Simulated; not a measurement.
# LaTaO₄: crystal structure

LaTaO₄, monoclinic, space group P2₁/c (No. 14); a = 7.671 Å, b = 5.575 Å, c = 7.819 Å and β = 101.3°. This is the relaxed structure, by r²SCAN.

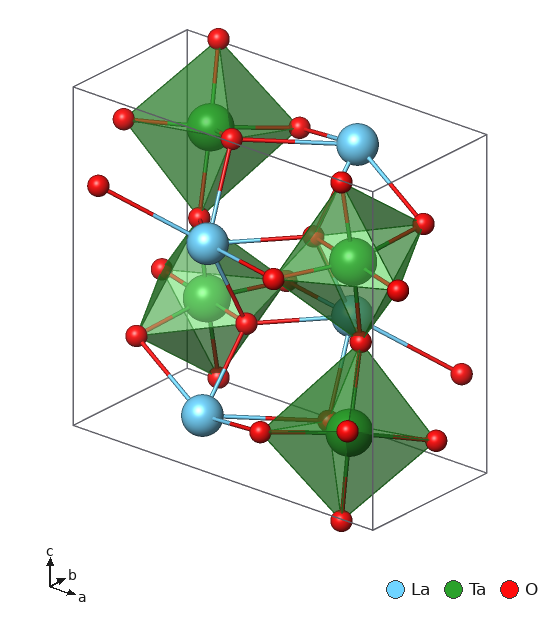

The Ta atoms sit inside the shaded polyhedra. Thin lines mark the conventional cell. Atoms beyond the cell are drawn where they complete the neighbours of those inside.

Around each La lie eight O, 2.37–2.82 Å away. Each Ta has six O neighbours, 1.92–2.04 Å away, at the corners of a distorted octahedron. The TaO₆ octahedra share corners with one another. The bonds link all atoms into one three-dimensional net.

The conventional cell holds 4 formula units in 327.8 Å³, which makes a density of 7.78 g/cm³. The structure is taken as given: this run doesn't tell whether it is the form that the compound takes at room conditions.

Run time: 9.7 min on 4 threads of Arm Neoverse N1, shared host (cell relaxation, r2SCAN, LaTaO4, 24 atoms, k-mesh 4×5×4, cutoff 500 eV).
